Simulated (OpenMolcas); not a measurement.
## Multiconfigurational calculation for Cu³⁺

System: Cu³⁺, among 8 point charges of −1.6 e at 1.66 Å, cube (Oh), whose field is part of the energies.
Method: state-averaged CASSCF, active space 8 electrons in the shell 3d, basis ANO-RCC-VDZP, DKH2 scalar Hamiltonian, spin-orbit coupling by RASSI with atomic mean-field integrals (OpenMolcas).

**Input**
```
&GATEWAY
Coord
1

Cu 0.0 0.0 0.0
Basis=ANO-RCC-VDZP
Group=XYZ
NoMove
AngMom=0.0 0.0 0.0
AMFI
XField
4 Angstrom 0
0.958401 0.958401 0.958401 -1.600000
0.958401 0.958401 -0.958401 -1.600000
0.958401 -0.958401 0.958401 -1.600000
0.958401 -0.958401 -0.958401 -1.600000
&SEWARD
&RASSCF
FileOrb=start.orb
Symmetry=1
Spin=3
nActEl=8 0 0
Inactive=3 6
Ras2=5 0
CIRoot=10 10 1
SDav=10
CIMx=300
Iter=120 100
PrWF=0.3
OrbListing=Nothing
MaxOrb=0
>>> COPY $Project.JobIph JOB001
&RASSCF
FileOrb=start.orb
Symmetry=1
Spin=1
nActEl=8 0 0
Inactive=3 6
Ras2=5 0
CIRoot=15 15 1
SDav=15
CIMx=300
Iter=120 100
PrWF=0.3
OrbListing=Nothing
MaxOrb=0
>>> COPY $Project.JobIph JOB002
&RASSI
NrOfJobIphs=2 10 15
1 2 3 4 5 6 7 8 9 10
1 2 3 4 5 6 7 8 9 10 11 12 13 14 15
IphNames
JOB001
JOB002
EJob
SpinOrbit
DIPRint=1.0
SOCoupling=1000.0
Subsets=2
Property=9
'ANGMOM' 1 'ANGMOM' 2 'ANGMOM' 3 'MLTPL  1' 1 'MLTPL  1' 2 'MLTPL  1' 3
'AMFI' 1 'AMFI' 2 'AMFI' 3
SOProperty=3
'ANGMOM' 1 'ANGMOM' 2 'ANGMOM' 3
```

The file start.orb holds starting orbitals from an earlier step. A driver script formed the levels outside the program, from RASSI's spin-orbit matrix and the active-space energies, averaged over the components of each term or state.

Hardware: 1 thread of Arm Neoverse V2, 24 GiB of memory available, shared host.

Command:
```bash
OMP_NUM_THREADS=1 MOLCAS_MEM=1689 MOLCAS_PROJECT=a pymolcas a.inp > a.log  # once for each step of the input, in one work folder
```

**The program's output (extracts)**
```
--- SEWARD ---
Basis set label: CU.ANO-RCC...5S4P2D1F.

      Electronic valence basis set:
      ------------------
      Associated Effective Charge  29.000000 au
      Associated Actual Charge     29.000000 au
      Nuclear Model: Point charge

      Shell  nPrim  nBasis  Cartesian Spherical Contaminant
         s      21       5        X
         p      15       4        X
         d      10       2                 X
         f       6       1                 X
                  Relativistic Douglas-Kroll-Hess integrals:
                    - DKH order of Hamiltonian: 2
                    - DKH order of Properties : 0
                  Atomic mean-field integrals
--- RASSCF ---
Wave function specifications:
      -----------------------------

      Number of closed shell electrons          18
      Number of electrons in active shells       8
      Max number of holes in RAS1 space          0
      Max nr of electrons in RAS3 space          0
      Number of inactive orbitals                9
      Number of active orbitals                  5
      Number of secondary orbitals              20
      Spin quantum number                      1.0
      State symmetry                             1
Orbital specifications:
      -----------------------

      Symmetry species                           1   2
                                                ag  au
      Frozen orbitals                            0   0
      Inactive orbitals                          3   6
      Active orbitals                            5   0
      RAS1 orbitals                              0   0
      RAS2 orbitals                              5   0
      RAS3 orbitals                              0   0
      Secondary orbitals                         7  13
      Deleted orbitals                           0   0
      Number of basis functions                 15  19
      Number of CSFs                            10
      Number of root(s) required                10
      Iter CI   SX   CI       RASSCF       Energy    max ROT     max BLB   max BLB  Level Ln srch  Step   QN
          iter iter root      energy       change     param      element    value   shift minimum  type update
 Nr of preliminary CI iterations:   1
      Total energies have been shifted. Add                -1000.00 au
        1   1    6    0  -662.74428262    0.00E+00  -1.44E-01*   4  11 1  7.51E-01*  0.14   0.00    SX    NO
        2   1    6    0  -663.04693660   -3.03E-01*  6.22E-02    6  12 2  4.56E-01*  0.71   0.00    SX    NO
        3   1    6    0  -663.11998032   -7.30E-02* -3.22E-02    6  12 2 -1.69E-01*  0.41   0.00    SX    NO
        4   1    6    0  -663.13207735   -1.21E-02*  1.93E-02    6  12 2  1.07E-01*  0.56   0.00    SX    NO
        5   1    5    0  -663.13682930   -4.75E-03* -6.41E-03    6  12 2 -5.96E-02*  0.47   0.64    QN   YES
        6   1    4    0  -663.13894232   -2.11E-03* -1.66E-04    4  11 1  9.49E-04*  0.50   1.01    QN   YES
        7   1    4    0  -663.13894330   -9.79E-07*  1.10E-04    6  13 1 -3.36E-04*  0.50   1.36    QN   YES
        8   1    4    0  -663.13894342   -1.23E-07* -1.11E-05    5  11 2  5.11E-05   0.50   1.07    QN   YES
        9   1    3    0  -663.13894342   -1.56E-09  -6.05E-07    5  11 2  9.81E-06   0.50   1.10    QN   YES
      Convergence after  9 iterations
       10   1    3    0  -663.13894342   -2.16E-11  -6.05E-07    5  11 2  7.32E-07   0.50   1.10    QN   YES
      Natural orbitals and occupation numbers for root  1
      sym 1:   2.000000   1.109687   1.890313   1.109687   1.890313
      Natural orbitals and occupation numbers for root  2
      sym 1:   1.921580   1.921580   1.078420   1.078420   2.000000
      Natural orbitals and occupation numbers for root  3
      sym 1:   1.105813   1.105813   1.894187   1.894187   2.000000
::    RASSCF root number  1 Total energy:  -1663.18234903
::    RASSCF root number  2 Total energy:  -1663.18234903
::    RASSCF root number  3 Total energy:  -1663.18234903
::    RASSCF root number  4 Total energy:  -1663.16467392
::    RASSCF root number  5 Total energy:  -1663.16467392
::    RASSCF root number  6 Total energy:  -1663.16467392
::    RASSCF root number  7 Total energy:  -1663.14298785
::    RASSCF root number  8 Total energy:  -1663.06845918
::    RASSCF root number  9 Total energy:  -1663.06845918
::    RASSCF root number 10 Total energy:  -1663.06845918
--- RASSCF ---
Wave function specifications:
      -----------------------------

      Number of closed shell electrons          18
      Number of electrons in active shells       8
      Max number of holes in RAS1 space          0
      Max nr of electrons in RAS3 space          0
      Number of inactive orbitals                9
      Number of active orbitals                  5
      Number of secondary orbitals              20
      Spin quantum number                      0.0
      State symmetry                             1
Orbital specifications:
      -----------------------

      Symmetry species                           1   2
                                                ag  au
      Frozen orbitals                            0   0
      Inactive orbitals                          3   6
      Active orbitals                            5   0
      RAS1 orbitals                              0   0
      RAS2 orbitals                              5   0
      RAS3 orbitals                              0   0
      Secondary orbitals                         7  13
      Deleted orbitals                           0   0
      Number of basis functions                 15  19
      Number of CSFs                            15
      Number of root(s) required                15
      Iter CI   SX   CI       RASSCF       Energy    max ROT     max BLB   max BLB  Level Ln srch  Step   QN
          iter iter root      energy       change     param      element    value   shift minimum  type update
 Nr of preliminary CI iterations:   1
      Total energies have been shifted. Add                -1000.00 au
        1   1    3    0  -663.04257650    0.00E+00   2.77E-03    7  14 1 -1.29E-02*  0.50   0.00    SX    NO
        2   1    5    0  -663.04268965   -1.13E-04* -9.53E-04    6  10 2 -9.26E-03*  0.49   0.00    SX    NO
        3   1    5    0  -663.04271080   -2.12E-05* -7.18E-04    6  10 2  3.37E-03*  0.50   0.00    SX    NO
        4   1    5    0  -663.04271720   -6.40E-06*  3.83E-04    6  10 2 -2.44E-03*  0.49   0.00    SX    NO
        5   1    4    0  -663.04271934   -2.14E-06* -1.48E-04    6  10 2  1.33E-03*  0.49   0.63    QN   YES
        6   1    3    0  -663.04272047   -1.12E-06* -1.78E-06    6  10 2 -1.36E-05   0.49   1.00    QN   YES
        7   1    3    0  -663.04272047   -1.65E-10  -5.42E-07    6  10 2 -3.65E-06   0.49   1.34    QN   YES
      Convergence after  7 iterations
        8   1    3    0  -663.04272047   -1.18E-11  -5.42E-07    8  15 1  1.44E-07   0.49   1.34    QN   YES
      Natural orbitals and occupation numbers for root  1
      sym 1:   1.949921   1.160544   1.511325   1.463278   1.914932
      Natural orbitals and occupation numbers for root  2
      sym 1:   1.737718   1.296163   1.700192   1.266243   1.999684
      Natural orbitals and occupation numbers for root  3
      sym 1:   1.199015   1.400205   1.985666   1.580887   1.834227
::    RASSCF root number  1 Total energy:  -1663.09288127
::    RASSCF root number  2 Total energy:  -1663.09288127
::    RASSCF root number  3 Total energy:  -1663.09288127
::    RASSCF root number  4 Total energy:  -1663.08709710
::    RASSCF root number  5 Total energy:  -1663.08709710
::    RASSCF root number  6 Total energy:  -1663.04496354
::    RASSCF root number  7 Total energy:  -1663.04496354
::    RASSCF root number  8 Total energy:  -1663.04496354
::    RASSCF root number  9 Total energy:  -1663.03615434
::    RASSCF root number 10 Total energy:  -1663.03615434
::    RASSCF root number 11 Total energy:  -1663.03615434
::    RASSCF root number 12 Total energy:  -1663.03364732
::    RASSCF root number 13 Total energy:  -1663.03099771
::    RASSCF root number 14 Total energy:  -1663.03099771
::    RASSCF root number 15 Total energy:  -1662.84897262
--- RASSI ---
SPIN-FREE ENERGIES:
  (Shifted by EMIN (a.u.) =      -1663.1823490251)

 SF State       Relative EMIN(au)   Rel lowest level(eV)    D:o, cm**(-1)      L_eff

     1             0.0000000000        0.0000000000              0.0000         3.0
     2             0.0000000000        0.0000000000              0.0000         3.0
     3             0.0000000000        0.0000000000              0.0000         3.0
     4             0.0176751067        0.4809641559           3879.2375         3.0
     5             0.0176751067        0.4809641559           3879.2375         3.0
     6             0.0176751067        0.4809641559           3879.2375         3.0
     7             0.0393611738        1.0710721043           8638.7791         3.0
    11             0.0894677592        2.4345417520          19635.9035         2.1
    12             0.0894677592        2.4345417520          19635.9035         2.1
    13             0.0894677592        2.4345417520          19635.9035         2.1
    14             0.0952519216        2.5919368291          20905.3804         2.4
    15             0.0952519216        2.5919368291          20905.3804         2.4
    10             0.1138898465        3.0991006031          24995.9321         1.0
     8             0.1138898465        3.0991006031          24995.9321         1.0
     9             0.1138898465        3.0991006031          24995.9321         1.0
    16             0.1373854836        3.7384494584          30152.6284         3.9
    17             0.1373854836        3.7384494584          30152.6284         3.9
    18             0.1373854836        3.7384494584          30152.6284         3.9
    19             0.1461946848        3.9781600348          32086.0246         4.0
    20             0.1461946848        3.9781600348          32086.0246         4.0
    21             0.1461946848        3.9781600348          32086.0246         4.0
    22             0.1487017032        4.0463794825          32636.2515         4.0
    23             0.1513513130        4.1184790378          33217.7736         3.8
    24             0.1513513130        4.1184790378          33217.7736         3.8
    25             0.3333764090        9.0716342320          73167.6645         0.1
     Dipole printing threshold changed to   1.00000000E+00
Eigenvalues of complex Hamiltonian:
   -----------------------------------
  (Shifted by EMIN (a.u.) =      -1663.1823490251)

 SO State       Relative EMIN(au)   Rel lowest level(eV)    D:o, cm**(-1)     J-value

     1            -0.0065684978        0.0000000000              0.0000         3.2
     2            -0.0041530398        0.0657279599            530.1317         2.3
     3            -0.0041530398        0.0657279599            530.1317         3.4
     4            -0.0041530398        0.0657279599            530.1317         3.3
     5            -0.0001233439        0.1753815713           1414.5478         3.0
     6            -0.0001233439        0.1753815713           1414.5478         2.7
     7             0.0020069354        0.2333494247           1882.0900         2.6
     8             0.0020069354        0.2333494247           1882.0900         2.5
     9             0.0020069354        0.2333494247           1882.0900         2.5
    10             0.0173837849        0.6517748152           5256.9184         2.4
    11             0.0173837849        0.6517748152           5256.9184         2.4
    12             0.0173837849        0.6517748152           5256.9184         2.8
    13             0.0177948663        0.6629609108           5347.1404         2.7
    14             0.0177948663        0.6629609108           5347.1404         2.5
    15             0.0177948663        0.6629609108           5347.1404         2.5
    16             0.0193331368        0.7048193827           5684.7517         1.9
    17             0.0193331368        0.7048193827           5684.7517         2.2
    18             0.0198644042        0.7192759072           5801.3514         2.4
    19             0.0406372383        1.2845335185          10360.4615         2.3
    20             0.0406372383        1.2845335185          10360.4615         2.2
    21             0.0406372383        1.2845335185          10360.4615         2.3
    22             0.0887411132        2.5935066372          20918.0417         1.8
    23             0.0887411132        2.5935066372          20918.0417         1.4
    24             0.0887411132        2.5935066372          20918.0417         1.7
    25             0.0935865380        2.7253573638          21981.4896         1.6
    26             0.0935865380        2.7253573638          21981.4896         2.0
    27             0.1131801173        3.2585258183          26281.7832         1.8
    28             0.1131801173        3.2585258183          26281.7832         1.8
    29             0.1131801173        3.2585258183          26281.7832         1.1
    30             0.1137262065        3.2733856609          26401.6359         2.0
    31             0.1137262065        3.2733856609          26401.6359         1.1
    32             0.1160148279        3.3356622221          26903.9302         0.6
    33             0.1160148279        3.3356622221          26903.9302         0.6
    34             0.1160148279        3.3356622221          26903.9302         1.0
    35             0.1176207491        3.3793615661          27256.3892         0.1
    36             0.1376083969        3.9232531685          31643.1708         3.4
    37             0.1376083969        3.9232531685          31643.1708         3.0
    38             0.1376083969        3.9232531685          31643.1708         3.0
    39             0.1463247676        4.1604376982          33556.1931         3.8
    40             0.1463247676        4.1604376982          33556.1931         3.8
    41             0.1463247676        4.1604376982          33556.1931         1.6
Weights of the five most important spin-orbit-free states for each spin-orbit state.

 SO State  Total energy (au)           Spin-free states, spin, and weights
 -------------------------------------------------------------------------------------------------------
    1        -0.006568       1 1.0  0.3331    3 1.0  0.3331    2 1.0  0.3331   22 0.0  0.0008   10 1.0  0.0000
    2        -0.004153       2 1.0  0.4547    3 1.0  0.4133    1 1.0  0.0916    4 1.0  0.0216    5 1.0  0.0167
    3        -0.004153       3 1.0  0.4239    1 1.0  0.4191    2 1.0  0.1166    5 1.0  0.0192    6 1.0  0.0170
    4        -0.004153       1 1.0  0.4489    2 1.0  0.3883    3 1.0  0.1224    6 1.0  0.0212    4 1.0  0.0147
    5        -0.000123       3 1.0  0.5077    2 1.0  0.2705    6 1.0  0.0881    1 1.0  0.0652    4 1.0  0.0469
    6        -0.000123       1 1.0  0.4970    2 1.0  0.2917    5 1.0  0.0834    4 1.0  0.0562    3 1.0  0.0546
    7         0.002007       2 1.0  0.4626    3 1.0  0.4549    5 1.0  0.0296    4 1.0  0.0280    1 1.0  0.0175
    8         0.002007       3 1.0  0.4651    1 1.0  0.4421    6 1.0  0.0292    5 1.0  0.0280    2 1.0  0.0278
    9         0.002007       1 1.0  0.4754    2 1.0  0.4446    4 1.0  0.0291    6 1.0  0.0284    3 1.0  0.0151
   10         0.017384       6 1.0  0.4470    5 1.0  0.4101    4 1.0  0.1028    1 1.0  0.0190    3 1.0  0.0161
   11         0.017384       6 1.0  0.4999    4 1.0  0.3748    5 1.0  0.0852    1 1.0  0.0197    2 1.0  0.0159
   12         0.017384       4 1.0  0.4823    5 1.0  0.4646    3 1.0  0.0195    2 1.0  0.0192    6 1.0  0.0130
```

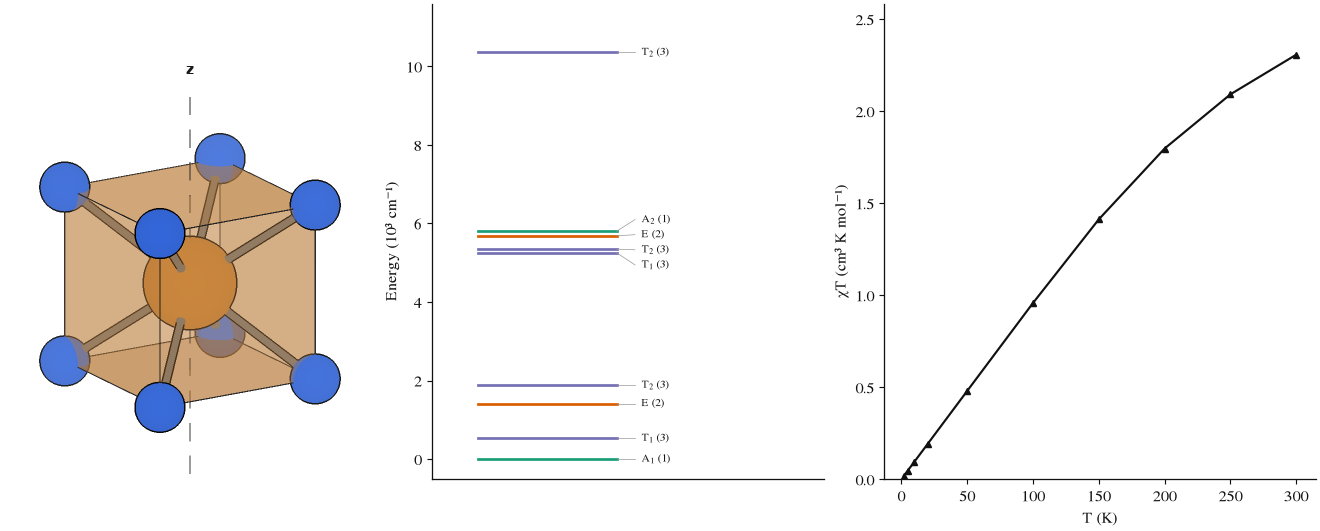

Figure 1. Cu³⁺ (3d⁸) among 8 point charges of −1.6 e at 1.66 Å, arranged as: cube (Oh), with its levels and susceptibility. Labels give the representation in O, Td, D4 or D3 as the site allows (double group for half-integer spin) where it could be assigned and, in brackets, the degeneracy; spin-free states, where drawn, share the zero of the spin-orbit levels. Powder susceptibility by Van Vleck's formula. The ground level is A₁, non-degenerate, 100 % from states of spin multiplicity 3. The next level lies at 530 cm⁻¹ (T₁). χT is 0.0192 cm³ K mol⁻¹ at 2 K and 2.31 at 300 K, an effective moment of 4.30 μB.

**Key numbers**

| quantity | value |
| --- | --- |
| outcome | converged |
| energy of the lowest spin-free term | −1663.18235 hartree |
| energy of the lowest spin-orbit level | −1663.18892 hartree |
| largest spread among components of a term | 0.0 cm⁻¹ |
| wall time | 4.5 s |

**Notes**

Without dynamic correlation the splittings between terms come out too large, often by 20 to 50 %. To bear in mind: point charges lack covalency, field too small at true ligand charges.
